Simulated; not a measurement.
**Single-point calculation, with input and output: C$_{4}$H$_{9}$F$_{3}$OTi (charge −1)**

- system: C$_{4}$H$_{9}$F$_{3}$OTi (Ti(OtBu)F3), charge −1, multiplicity 2
- method: UKS wB97X-V/def2-SVP

The geometry comes from this level: r2SCAN-D4/def2-SVP.

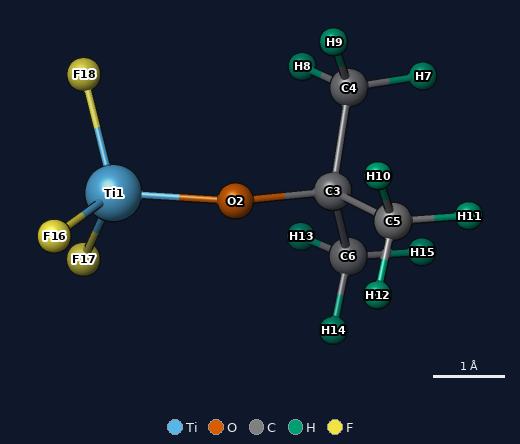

The input geometry (ball-and-stick view, seen at a tilt; atoms are numbered from 1 in the order of the input). Sticks mark near contacts.

Input:
```yaml
crystal:
  periodic: [false, false, false]
  atoms:
    - {symbol: Ti, position_ang: [1.435893, -0.067381, -2.155753]}
    - {symbol: O, position_ang: [0.835580, -0.032144, -0.517492]}
    - {symbol: C, position_ang: [-0.193961, 0.010933, 0.482788]}
    - {symbol: C, position_ang: [-1.089412, -1.206854, 0.267606]}
    - {symbol: C, position_ang: [0.505549, -0.036430, 1.838203]}
    - {symbol: C, position_ang: [-0.961059, 1.316509, 0.288540]}
    - {symbol: H, position_ang: [-1.896609, -1.229224, 1.016159]}
    - {symbol: H, position_ang: [-1.544482, -1.179908, -0.734914]}
    - {symbol: H, position_ang: [-0.503583, -2.134290, 0.357175]}
    - {symbol: H, position_ang: [1.093037, -0.961767, 1.934684]}
    - {symbol: H, position_ang: [-0.234737, -0.003776, 2.652558]}
    - {symbol: H, position_ang: [1.186677, 0.820684, 1.948244]}
    - {symbol: H, position_ang: [-1.404224, 1.357362, -0.718800]}
    - {symbol: H, position_ang: [-0.286711, 2.178620, 0.405003]}
    - {symbol: H, position_ang: [-1.770164, 1.402773, 1.030369]}
    - {symbol: F, position_ang: [3.187640, -0.047633, -2.146699]}
    - {symbol: F, position_ang: [0.804292, 1.327047, -3.007812]}
    - {symbol: F, position_ang: [0.836295, -1.514519, -2.939871]}
basis:
  gaussian: {orbitals: def2-SVP, initial_orbitals: start.molden}
total_charge: -1
magnetization: {spin_polarized: true, initial_magnetization: 1}
hamiltonian: {xc: {name: wB97X-V}}
scf: {omitted_lower_state_checks: [starts]}
output: {orbitals: {seedname: orbitals}}
```

Machine: 4 threads of Arm Neoverse V1, 23 GiB of memory available, shared host.

Launched with:
```bash
dft run in.yaml --threads 4 --pin off --events-out ev --progress --plain --max-ram 4787MiB
```

What the program printed:
```
Functional definition: wB97X-V
  name "wB97X-V"
  cite "Mardirossian & Head-Gordon, Phys. Chem. Chem. Phys. 16, 9904 (2014) doi:10.1039/C3CP54374A"
  cite "Becke, J. Chem. Phys. 107, 8554 (1997) doi:10.1063/1.475007"
  cite "Vydrov & Van Voorhis, J. Chem. Phys. 133, 244103 (2010) doi:10.1063/1.3521275"
  parameter omega = 0.3/bohr
  parameter cx = 0.167
  parameter cx1 = 0.603
  parameter cx2 = 1.194
  parameter css0 = 0.556
  parameter css1 = -0.257
  parameter cos0 = 1.219
  parameter cos1 = -1.850
  parameter b = 6.0
  parameter c = 0.01
  exchange = spin_sum(e_x_unif_sr(omega)*poly(b97_u_x, 1 - cx, cx1, cx2)) + cx*exact_x_sr(omega) + exact_x_lr(omega)
  correlation = spin_sum(e_c_pw_same_spin*poly(b97_u_same, css0, css1))
      + integral(e_c_pw_opposite_spin*poly(b97_u_opposite, cos0, cos1)) + vv10(b, c)
these checks for a lower state are left out or cut short: starts
1909 factors; integrals over basis functions are off by at most 1.6e-3 eV
448 factors; integrals over basis functions are off by at most 8.8e-5 eV
mean field evaluation 1: about -37593.3076 eV, gradient 2.9e0 eV
mean field evaluation 2: about -37593.3895 eV, gradient 2.9e-1 eV
mean field evaluation 4: about -37593.6608 eV, gradient 1.4e-2 eV
mean field evaluation 8: about -37593.6608 eV, gradient 2.0e-5 eV
mean field -37593.66080765 eV, -1381.5415527826 hartree, gradient 4.8e-6 eV, S^2 0.751181; 0 other end points of the search recorded, 0 dependent functions left out
reference -37593.66080386 eV, -1381.5415526432 hartree; 46, 45 occupied and 142, 143 virtual orbitals, 1909 factors
Total energy: -37593.66080386 eV, -1381.5415526432 hartree
Checks for a lower state left out: starts
```

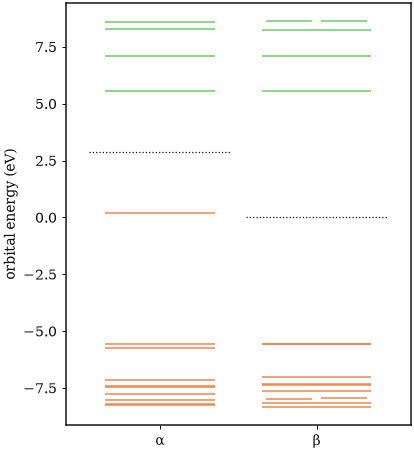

Orbital energies near the frontier for α and β spins; the dotted line parts filled from empty levels, and levels within 0.02 eV of each other stand side by side. α: highest filled 0.19 eV, lowest empty 5.55 eV, 5.36 eV apart; β: highest filled −5.55 eV, lowest empty 5.55 eV, 11.10 eV apart.

Key numbers:

- outcome: converged
- total energy: −37593.6608 eV
- ⟨S²⟩: 0.751
- SCF solution under orbital rotations: stable
- HOMO (either spin): 0.19 eV
- LUMO (either spin): 5.55 eV
- wall time: 99 s (CPU time 6.5 min)
- peak memory: 1.4 GiB

Remarks:

The highest filled orbital lies above zero: either the extra electron isn't bound at this level, or the self-interaction error of the functional lifts the level.
